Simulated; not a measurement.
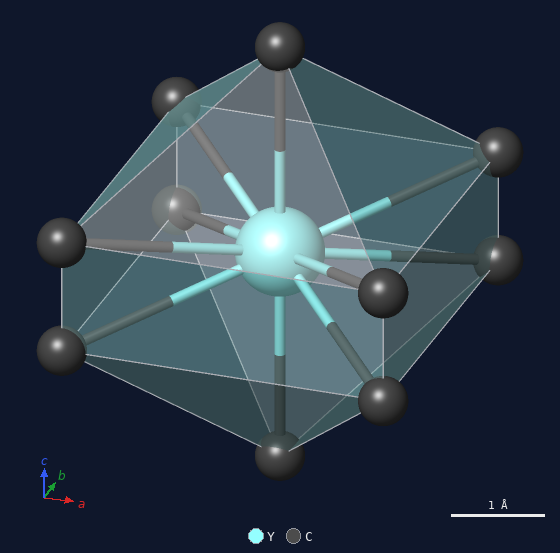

The YC10 unit about Y in YC2. Source: a calculation's input that goes back to an entry of the Crystallography Open Database (an earlier step may have relaxed or displaced it).

YC2, space group I4/mmm (No. 139), a = 3.675 Å, b = 3.675 Å, c = 6.186 Å, α = 90.00°, β = 90.00°, γ = 90.00°

```json
{"site": "Y", "Wyckoff": "2a", "x": "0.0000", "y": "0.0000", "z": "0.0000"}
{"site": "C", "Wyckoff": "4e", "x": "0.0000", "y": "0.0000", "z": "0.3955"}
```

Compute the usual distortion measures of this polyhedron.

Answer. It is closest to the bicapped cube.

```
                                            measure     value
                                   mean bond length   2.632 Å
                bond-length distortion index (Baur)     0.028
              effective coordination number (Hoppe)      9.55
            shape measure against the bicapped cube      6.00
shape measure against the bicapped square antiprism     13.63
                centre off the ligands' centroid by    0.00 Å
                                  polyhedral volume  33.67 Å³
```

Timing: the r2SCAN single point behind this (3 atoms in its input) was stopped at its time limit after 25 s of wall time on one thread (processor not recorded). The program was a development build.
